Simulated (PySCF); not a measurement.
# Methylenecyclopropene (C₄H₄): NMR shifts, electronic excitations and K edges in gas and solvents, part 1 of 2

Aim: compute the NMR shifts, electronic excitations and K edges of Methylenecyclopropene (C₄H₄) (`C=C1C=C1`), and see what a dielectric continuum does where one was used.

The runs use PySCF 2.14.0, with density-fitted response routines of our own; the level of theory stands in each step. All values are computed, except where a source is named. Atoms count from 0, in the outputs and in this text.

**Experimental background.**

From Loos, Lipparini, Boggio-Pasqua, Scemama, Jacquemin (2019), arXiv:1912.04173, literature columns, for a solution: excitation to 1B 2(pi->pi*) in pentane 4.01 eV; excitation to 1B 1(pi->3s) in pentane 5.12 eV; excitation to 1A 1(pi->pi*) in pentane 6.02 eV.

How close the calculation comes is told below.

### 1 The molecule as given

8 atoms, charge 0, multiplicity 1; geometry from: GFN2-xTB. The atoms were then displaced at random by about 0.01 Å, so the start is not that level's minimum.

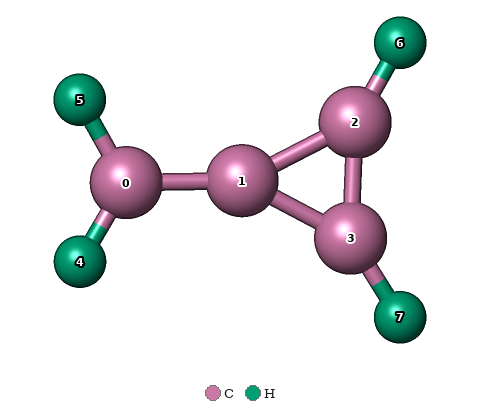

As it starts; carbon pink, hydrogen teal, atoms numbered.

### 2 Optimising the geometry at PBE0-D3(BJ)/def2-SVP

The job: settings as JSON, then the geometry in Å.

```
{"job": {"xc": "PBE0", "basis": "def2-SVP", "d3": "d3bj", "grid": 1, "shake": 0.01, "kind": "geom"}, "charge": 0, "multiplicity": 1}
C      1.470960     0.001160     0.183250
C      0.146310    -0.000620     0.012860
C     -1.175080     0.628540    -0.029170
C     -1.067610    -0.665900    -0.273560
H      2.042510    -0.871270     0.066540
H      1.967080     0.942160     0.418780
H     -1.731250     1.510410     0.082350
H     -1.597790    -1.563630    -0.513510
```

Launch:

```sh
$ OMP_NUM_THREADS=1 python probes_run.py task.json out
```

One launch serves the whole session: the jobs run in the order shown.

The log of the run:

```text
step   0  E = -154.40316549  max force = 0.036162
step   1  E = -154.40671859  max force = 0.010450
step   2  E = -154.40695150  max force = 0.001882
step   3  E = -154.40698595  max force = 0.001527
step   4  E = -154.40700243  max force = 0.001271
step   5  E = -154.40700950  max force = 0.000553
step   6  E = -154.40701108  max force = 0.000218
optimisation converged
```

Wall time 9 s (1 thread of Arm Neoverse V1, shared host); peak memory 0.32 GiB.

The steps of the relaxation:

| step | energy from step 0 (eV) | largest force component (eV/Å) |
| --- | --- | --- |
| 0 | 0.0000 | 1.8595 |
| 1 | -0.0967 | 0.5374 |
| 2 | -0.1030 | 0.0968 |
| 3 | -0.1040 | 0.0785 |
| 4 | -0.1044 | 0.0654 |
| 5 | -0.1046 | 0.0284 |
| 6 | -0.1046 | 0.0112 |

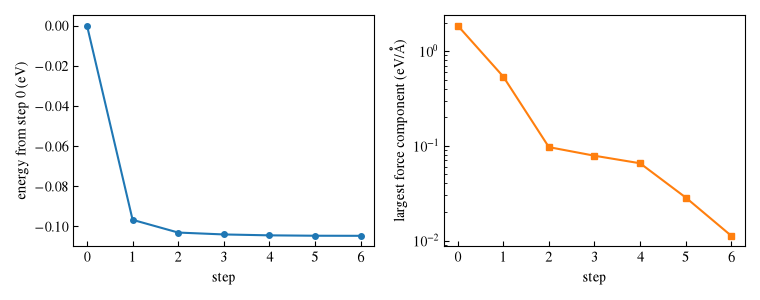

Energy and largest force along the relaxation.

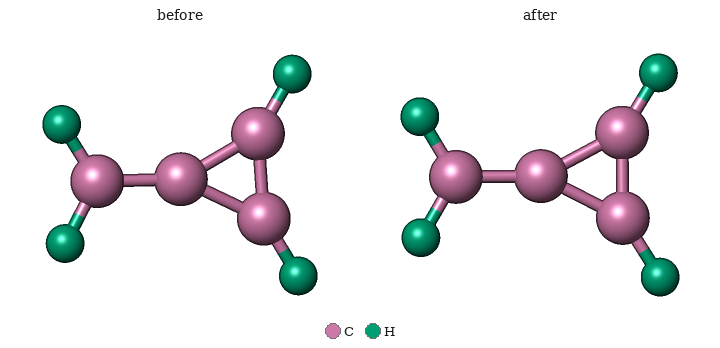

The geometry before (left) and after (right).

Distances of close pairs at the start and the end, largest changes first:

| bond | before (Å) | after (Å) | change (Å) |
| --- | --- | --- | --- |
| C0–H4 | 1.049 | 1.092 | +0.042 |
| C2–H6 | 1.049 | 1.088 | +0.040 |
| C1–C3 | 1.414 | 1.439 | +0.026 |
| C1–C2 | 1.464 | 1.439 | -0.025 |
| C3–H7 | 1.070 | 1.088 | +0.018 |
| C0–C1 | 1.336 | 1.331 | -0.004 |
| C0–H5 | 1.090 | 1.091 | +0.002 |
| C2–C3 | 1.322 | 1.322 | -0.000 |

The end geometry stands in the next job.

| at the end point | value |
| --- | --- |
| point group (found at 0.08 Å tolerance) | C2v |
| rotational constants (GHz, main isotopes) | 29.204, 7.166, 5.754 |
| dipole moment (D) | 2.07 |

### 3 Shielding tensors: PBE0/pcSseg-1 in cyclohexane

The job: settings as JSON, then the geometry in Å.

```
{"job": {"kind": "nmr", "xc": "PBE0", "basis": "pcSseg-1", "solvent": "cyclohexane", "pop": true}, "charge": 0, "multiplicity": 1}
C      1.696050    -0.054432    -0.056541
C      0.365487    -0.066032    -0.101113
C     -0.923470     0.565450     0.005855
C     -0.901255    -0.720687    -0.297000
H      2.268667    -0.962989    -0.251896
H      2.238556     0.863460     0.176863
H     -1.514870     1.458925     0.196747
H     -1.463980    -1.623643    -0.525961
```

Method: GIAO PBE0/pcSseg-1 NMR shielding, non-relativistic, IEF-PCM cyclohexane.

The log of the run:

```text
coarse grid: 6824 points
cycle   1  E = -154.4354011069  dE =  6.586e-01  |g| = 3.440e-01  |ddm| = 2.621e+00
cycle   2  E = -154.4256047649  dE =  9.796e-03  |g| = 4.007e-01  |ddm| = 7.125e-01
cycle   3  E = -154.4695869355  dE = -4.398e-02  |g| = 5.984e-02  |ddm| = 3.933e-01
cycle   4  E = -154.4704187744  dE = -8.318e-04  |g| = 2.168e-02  |ddm| = 7.804e-02
cycle   5  E = -154.4705326233  dE = -1.138e-04  |g| = 6.835e-03  |ddm| = 2.366e-02
cycle   6  E = -154.4705433512  dE = -1.073e-05  |g| = 8.676e-04  |ddm| = 5.616e-03
cycle   7  E = -154.4705435394  dE = -1.883e-07  |g| = 1.015e-04  |ddm| = 7.972e-04
final grid: 66320 points
cycle   8  E = -154.4955274064  dE = -1.243e-05  |g| = 4.866e-03  |ddm| = 2.123e-02
cycle   9  E = -154.4955277913  dE = -3.849e-07  |g| = 4.789e-03  |ddm| = 9.237e-03
cycle  10  E = -154.4955339124  dE = -6.121e-06  |g| = 6.859e-04  |ddm| = 4.607e-03
cycle  11  E = -154.4955340197  dE = -1.073e-07  |g| = 9.226e-05  |ddm| = 5.205e-04
cycle  12  E = -154.4955340214  dE = -1.717e-09  |g| = 4.741e-05  |ddm| = 1.210e-04
cycle  13  E = -154.4955340220  dE = -6.027e-10  |g| = 5.823e-06  |ddm| = 4.997e-05
converged SCF energy = -154.4955340220

GIAO shielding tensors (ppm)
atom      isotropic    diamagn.    paramagn.     s11        s22        s33       span
  0 C      121.551     255.935    -134.384     51.508    138.462    174.683    123.176
  1 C       59.556     254.389    -194.833    -65.357     31.741    212.284    277.641
  2 C       41.785     251.479    -209.694    -75.255     10.865    189.746    265.002
  3 C       41.793     252.619    -210.825    -75.266     10.897    189.749    265.015
  4 H       27.348      29.393      -2.046     24.509     26.519     31.014      6.505
  5 H       27.350      29.720      -2.370     24.514     26.519     31.016      6.502
  6 H       22.986      30.474      -7.487     20.930     23.610     24.419      3.489
  7 H       22.987      30.703      -7.716     20.928     23.612     24.421      3.492
```

Run time: 3.6 s. Hardware: 1 thread of Arm Neoverse V1, shared host; peak memory 0.43 GiB.

Shifts follow as δ = σ(reference) − σ, with reference shieldings (ppm) from runs at the same level and on the same kind of geometry: 1H TMS 31.26, 13C TMS 184.8. The references are single molecules in the same continuum. Atoms listed in one row are averaged.

| atoms | environment | σ (ppm) | δ (ppm) |
| --- | --- | --- | --- |
| C2, C3 | alkene CH | 41.8 | 143.0 |
| C1 | fully substituted alkene carbon | 59.6 | 125.3 |
| C0 | terminal =CH2 carbon | 121.6 | 63.3 |
| H6, H7 | hydrogen on an alkene CH | 22.99 | 8.27 |
| H4, H5 | hydrogen on a terminal =CH2 carbon | 27.35 | 3.91 |

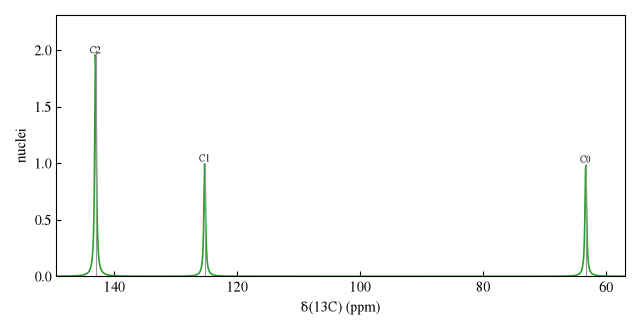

13C lines at the computed shifts, without couplings. Lines are broadened to a width of 0.32 ppm (Lorentzian).

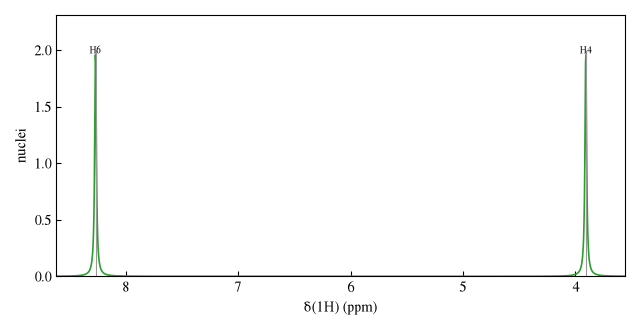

1H lines at the computed shifts, without couplings. Lines are broadened to a width of 0.02 ppm (Lorentzian).

Charges from the same density, by scheme (e):

| atoms | Mulliken | IAO | Hirshfeld | ESP fit |
| --- | --- | --- | --- | --- |
| C0 | -0.24 | -0.47 | -0.20 | -0.90 |
| C1 | -0.07 | 0.04 | -0.02 | 0.34 |
| C2, C3 | -0.07 | -0.11 | -0.01 | -0.20 |

Hirshfeld charges:

| atom | value (e) |
| --- | --- |
| C0 | -0.20 |
| C1 | -0.02 |
| C2 | -0.01 |
| C3 | -0.01 |
| H4 | 0.03 |
| H5 | 0.03 |
| H6 | 0.09 |
| H7 | 0.09 |

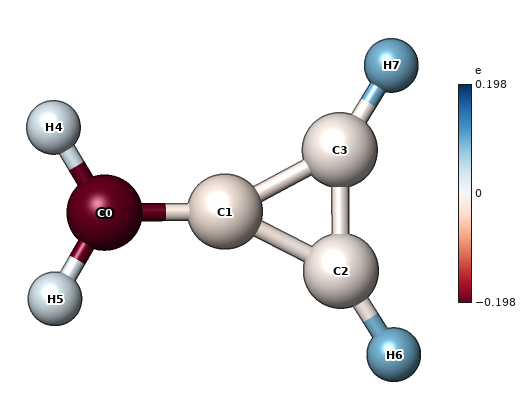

Hirshfeld charges, as colours on the atoms.

Mayer bond orders: C0–C1 1.95, C1–C2 0.90, C2–C3 1.62, C3–C1 0.90.

Ring of atoms C1, C2, C3: NICS(0) -23.0, NICS(1) -8.1, NICS(1)zz -12.7 ppm (means of both faces).

In rings of three or four atoms NICS is ruled by the nearby σ bonds, so it says little on aromaticity.

### 4 NMR shieldings: PBE0/pcSseg-1 in methanol

The job, as its differences from that of step 3:

```diff
@@ -1,2 +1,2 @@
-{"job": {"kind": "nmr", "xc": "PBE0", "basis": "pcSseg-1", "solvent": "cyclohexane", "pop": true}, "charge": 0, "multiplicity": 1}
+{"job": {"kind": "nmr", "xc": "PBE0", "basis": "pcSseg-1", "solvent": "methanol", "pop": false}, "charge": 0, "multiplicity": 1}
 C      1.696050    -0.054432    -0.056541
```

With the program's defaults for keys left out, this is: GIAO PBE0/pcSseg-1 NMR shielding, non-relativistic, IEF-PCM methanol.

The log of the run:

```text
coarse grid: 6824 points
cycle   1  E = -154.4422724054  dE =  6.519e-01  |g| = 3.324e-01  |ddm| = 2.621e+00
cycle   2  E = -154.4367058816  dE =  5.567e-03  |g| = 3.699e-01  |ddm| = 6.143e-01
cycle   3  E = -154.4734767958  dE = -3.677e-02  |g| = 5.196e-02  |ddm| = 3.279e-01
cycle   4  E = -154.4741033174  dE = -6.265e-04  |g| = 1.879e-02  |ddm| = 6.592e-02
cycle   5  E = -154.4741896354  dE = -8.632e-05  |g| = 5.349e-03  |ddm| = 1.846e-02
cycle   6  E = -154.4741962035  dE = -6.568e-06  |g| = 8.069e-04  |ddm| = 4.337e-03
final grid: 66320 points
cycle   7  E = -154.4991615329  dE = -1.216e-05  |g| = 4.912e-03  |ddm| = 2.121e-02
cycle   8  E = -154.4991614886  dE =  4.431e-08  |g| = 5.026e-03  |ddm| = 8.845e-03
cycle   9  E = -154.4991681458  dE = -6.657e-06  |g| = 7.032e-04  |ddm| = 4.412e-03
cycle  10  E = -154.4991682582  dE = -1.124e-07  |g| = 7.992e-05  |ddm| = 4.900e-04
cycle  11  E = -154.4991682593  dE = -1.092e-09  |g| = 4.776e-05  |ddm| = 1.020e-04
cycle  12  E = -154.4991682599  dE = -6.032e-10  |g| = 5.141e-06  |ddm| = 4.612e-05
converged SCF energy = -154.4991682599

GIAO shielding tensors (ppm)
atom      isotropic    diamagn.    paramagn.     s11        s22        s33       span
  0 C      124.953     256.317    -131.364     56.923    143.061    174.873    117.950
  1 C       57.228     254.910    -197.682    -70.097     27.141    214.640    284.737
  2 C       41.411     250.999    -209.588    -76.742      9.950    191.024    267.765
  3 C       41.420     252.141    -210.720    -76.750      9.982    191.029    267.779
  4 H       27.417      29.490      -2.073     24.484     26.539     31.227      6.742
  5 H       27.419      29.810      -2.390     24.489     26.539     31.230      6.740
  6 H       22.766      30.130      -7.364     20.921     23.507     23.870      2.948
  7 H       22.767      30.366      -7.600     20.919     23.510     23.871      2.953
```

It took 2.9 s on 1 thread of Arm Neoverse V1, shared host; peak memory 0.43 GiB.

This run: δ C2 144.0, C1 128.2, C0 60.5, H6 8.47, H4 3.82 ppm (means over like atoms).

### 5 TDDFT and polarisability: B3LYP/def2-SVPD

The job, as its differences from that of step 4:

```diff
@@ -1,2 +1,2 @@
-{"job": {"kind": "nmr", "xc": "PBE0", "basis": "pcSseg-1", "solvent": "methanol", "pop": false}, "charge": 0, "multiplicity": 1}
+{"job": {"kind": "uv", "xc": "B3LYP", "basis": "def2-SVPD", "dynamic": true, "nstates": 6, "ntriplets": 0}, "charge": 0, "multiplicity": 1}
 C      1.696050    -0.054432    -0.056541
```

Level: TDDFT B3LYP/def2-SVPD, vertical, gas phase, core orbitals frozen in the response.

The log of the run:

```text
coarse grid: 6824 points
cycle   1  E = -154.5247563768  dE =  6.030e-01  |g| = 3.718e-01  |ddm| = 5.398e+00
cycle   2  E = -154.4945083596  dE =  3.025e-02  |g| = 4.924e-01  |ddm| = 1.305e+00
cycle   3  E = -154.5657479779  dE = -7.124e-02  |g| = 7.591e-02  |ddm| = 6.872e-01
cycle   4  E = -154.5671553876  dE = -1.407e-03  |g| = 2.704e-02  |ddm| = 1.364e-01
cycle   5  E = -154.5673384212  dE = -1.830e-04  |g| = 9.944e-03  |ddm| = 4.633e-02
cycle   6  E = -154.5673621634  dE = -2.374e-05  |g| = 7.709e-04  |ddm| = 1.456e-02
cycle   7  E = -154.5673623467  dE = -1.833e-07  |g| = 1.217e-04  |ddm| = 1.898e-03
final grid: 66320 points
cycle   8  E = -154.6005169272  dE = -1.693e-05  |g| = 3.307e-03  |ddm| = 8.379e-02
cycle   9  E = -154.6005164143  dE =  5.128e-07  |g| = 3.600e-03  |ddm| = 1.153e-02
cycle  10  E = -154.6005201168  dE = -3.702e-06  |g| = 5.140e-04  |ddm| = 5.879e-03
cycle  11  E = -154.6005201783  dE = -6.148e-08  |g| = 8.206e-05  |ddm| = 7.164e-04
cycle  12  E = -154.6005201793  dE = -1.005e-09  |g| = 5.637e-05  |ddm| = 1.694e-04
cycle  13  E = -154.6005201802  dE = -9.170e-10  |g| = 5.550e-06  |ddm| = 8.468e-05
converged SCF energy = -154.6005201802

Static polarisability (au): isotropic 47.193, principal 31.258 44.842 65.479

Singlet excitations
state   eV       nm        f      main configurations
  1   4.0385    307.0   0.01097   H->L 0.99
  2   5.6671    218.8   0.00063   H->L+1 0.95
  3   6.1214    202.5   0.00909   H-1->L 0.67, H->L+4 0.32
  4   6.1403    201.9   0.01921   H->L+4 0.64, H-1->L 0.31
  5   6.1765    200.7   0.00000   H->L+2 1.00
  6   7.0452    176.0   0.50514   H->L+3 0.94
```

It took 6.5 s on 1 thread of Arm Neoverse V1, shared host; peak memory 0.49 GiB.

The orbitals next to the gap, with their largest atomic shares:

| orbital | eV | atoms |
| --- | --- | --- |
| HOMO−3 | -10.61 | C2 30 %, C3 30 %, C1 28 % |
| HOMO−2 | -10.35 | C3 30 %, C2 30 %, C1 15 % |
| HOMO−1 | -8.47 | C1 26 %, C2 18 %, C3 18 % |
| HOMO | -5.81 | C0 40 %, C1 27 %, C2 11 % |
| LUMO | -0.90 | C3 39 %, C2 39 %, C1 8 % |
| LUMO+1 | 0.74 | C2 28 %, C3 28 %, H7 14 % |
| LUMO+2 | 1.22 | H7 27 %, H6 27 %, C3 20 % |

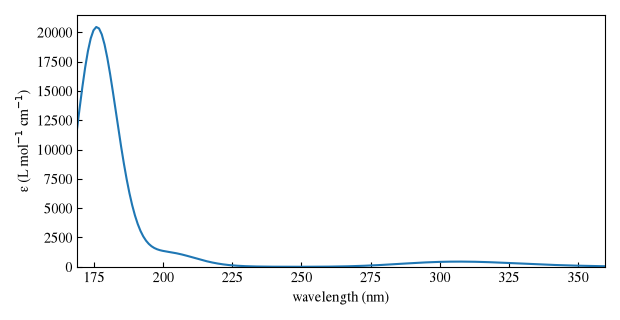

Absorption spectrum: each of the 6 states is a Gaussian band of 0.4 eV half-width at 1/e. Beyond the last state computed it falls off for lack of states.

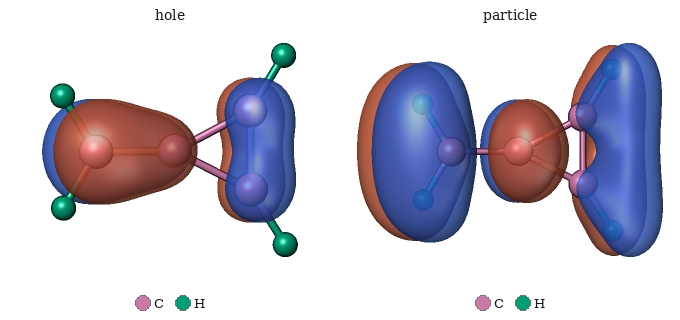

Leading natural transition orbitals of singlet state 6: the electron leaves the hole (left) for the particle orbital (right).

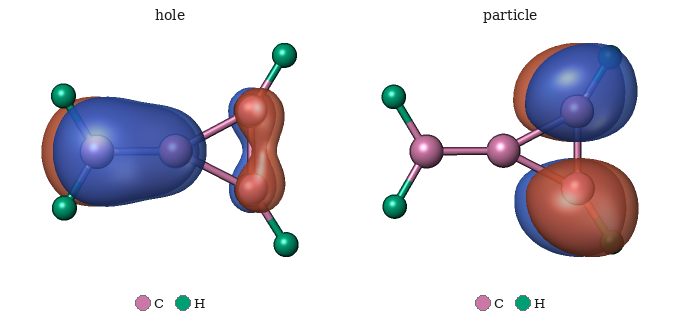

Leading natural transition orbitals of singlet state 1: the electron leaves the hole (left) for the particle orbital (right).

Further results of this job:

| property | computed |
| --- | --- |
| dipole moment (D) | 2.11 |
| polarisability (Å³) | 6.99 |
| HOMO–LUMO gap (eV) | 4.91 |
| −ε(HOMO) (eV) | 5.81 |
| C6 with itself (au) | 818 |

Measured excitation energies, for comparison:

| state | eV | kind |
| --- | --- | --- |
| 1B_2(pi->pi*) | 4.01 | band maximum or as reported |
| 1B_1(pi->3s) | 5.12 | band maximum or as reported |
| 1A_1(pi->pi*) | 6.02 | band maximum or as reported |

Sources: solution, pentane; Loos, Lipparini, Boggio-Pasqua, Scemama, Jacquemin (2019), arXiv:1912.04173, literature columns.

Orbitals, density, ELF and potential are computed afterwards from the orbital file.

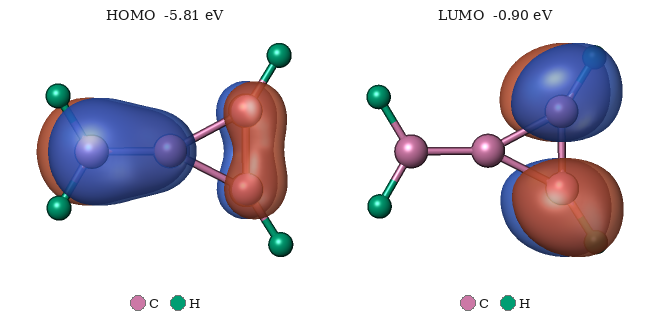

Frontier orbitals at B3LYP/def2-SVPD; each surface holds 70 % of the orbital's density, blue and red mark the sign.

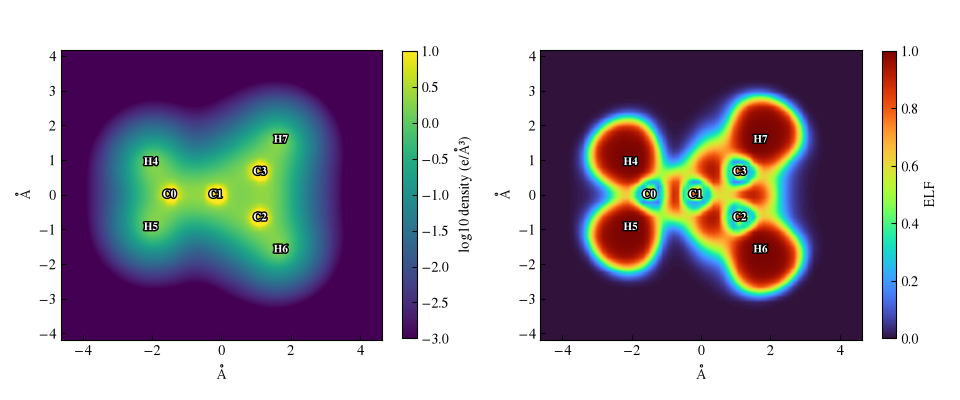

Density (left) and ELF (right) in a plane through or near 8 of the atoms.

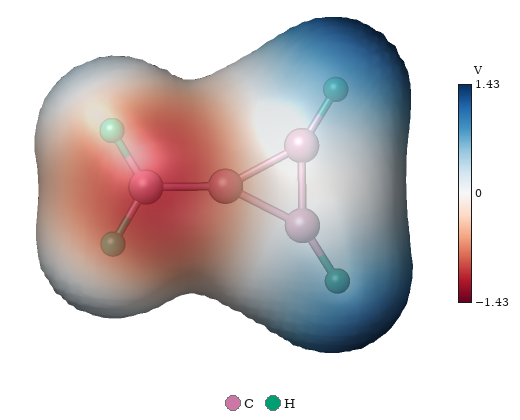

Electrostatic potential on the surface of density 0.002 e/bohr³; red is low, blue high. It runs, from the 1st to the 99th percentile, from -1.09 V near C0 to 1.43 V near H7.

### 6 TDDFT and polarisability: B3LYP/def2-SVPD in cyclohexane

The job, as its differences from that of step 5:

```diff
@@ -1,2 +1,2 @@
-{"job": {"kind": "uv", "xc": "B3LYP", "basis": "def2-SVPD", "dynamic": true, "nstates": 6, "ntriplets": 0}, "charge": 0, "multiplicity": 1}
+{"job": {"kind": "uv", "xc": "B3LYP", "basis": "def2-SVPD", "solvent": "cyclohexane", "nstates": 6, "ntriplets": 0}, "charge": 0, "multiplicity": 1}
 C      1.696050    -0.054432    -0.056541
```

Method: TDDFT B3LYP/def2-SVPD, vertical, IEF-PCM cyclohexane (non-equilibrium linear response), core orbitals frozen in the response.

The log of the run:

```text
coarse grid: 6824 points
cycle   1  E = -154.5300295876  dE =  5.978e-01  |g| = 3.616e-01  |ddm| = 5.416e+00
cycle   2  E = -154.5075288019  dE =  2.250e-02  |g| = 4.590e-01  |ddm| = 1.195e+00
cycle   3  E = -154.5683056167  dE = -6.078e-02  |g| = 6.599e-02  |ddm| = 6.105e-01
cycle   4  E = -154.5693583156  dE = -1.053e-03  |g| = 2.393e-02  |ddm| = 1.207e-01
cycle   5  E = -154.5695026523  dE = -1.443e-04  |g| = 8.284e-03  |ddm| = 3.724e-02
cycle   6  E = -154.5695191706  dE = -1.652e-05  |g| = 6.696e-04  |ddm| = 1.214e-02
cycle   7  E = -154.5695192927  dE = -1.221e-07  |g| = 8.553e-05  |ddm| = 1.414e-03
final grid: 66320 points
cycle   8  E = -154.6026659461  dE = -1.711e-05  |g| = 3.252e-03  |ddm| = 8.392e-02
cycle   9  E = -154.6026656740  dE =  2.721e-07  |g| = 3.432e-03  |ddm| = 1.087e-02
cycle  10  E = -154.6026690410  dE = -3.367e-06  |g| = 4.123e-04  |ddm| = 5.345e-03
cycle  11  E = -154.6026690801  dE = -3.909e-08  |g| = 7.685e-05  |ddm| = 6.446e-04
cycle  12  E = -154.6026690812  dE = -1.044e-09  |g| = 4.289e-05  |ddm| = 1.336e-04
cycle  13  E = -154.6026690817  dE = -5.185e-10  |g| = 6.135e-06  |ddm| = 6.295e-05
converged SCF energy = -154.6026690817

Static polarisability (au): isotropic 53.125, principal 34.650 49.926 74.800

Singlet excitations
state   eV       nm        f      main configurations
  1   4.1436    299.2   0.01466   H->L 0.99
  2   5.7261    216.5   0.00600   H->L+1 0.94
  3   6.1663    201.1   0.00141   H-1->L 0.95
  4   6.2512    198.3   0.03292   H->L+3 0.91
  5   6.3794    194.4   0.00000   H->L+4 1.00
  6   6.8283    181.6   0.64051   H->L+2 0.96
```

It took 4.2 s on 1 thread of Arm Neoverse V1, shared host; peak memory 0.5 GiB.

This run: HOMO -5.85 eV, LUMO -0.82 eV; lowest singlet 4.14 eV.

(Continued in part 2 of 2.)
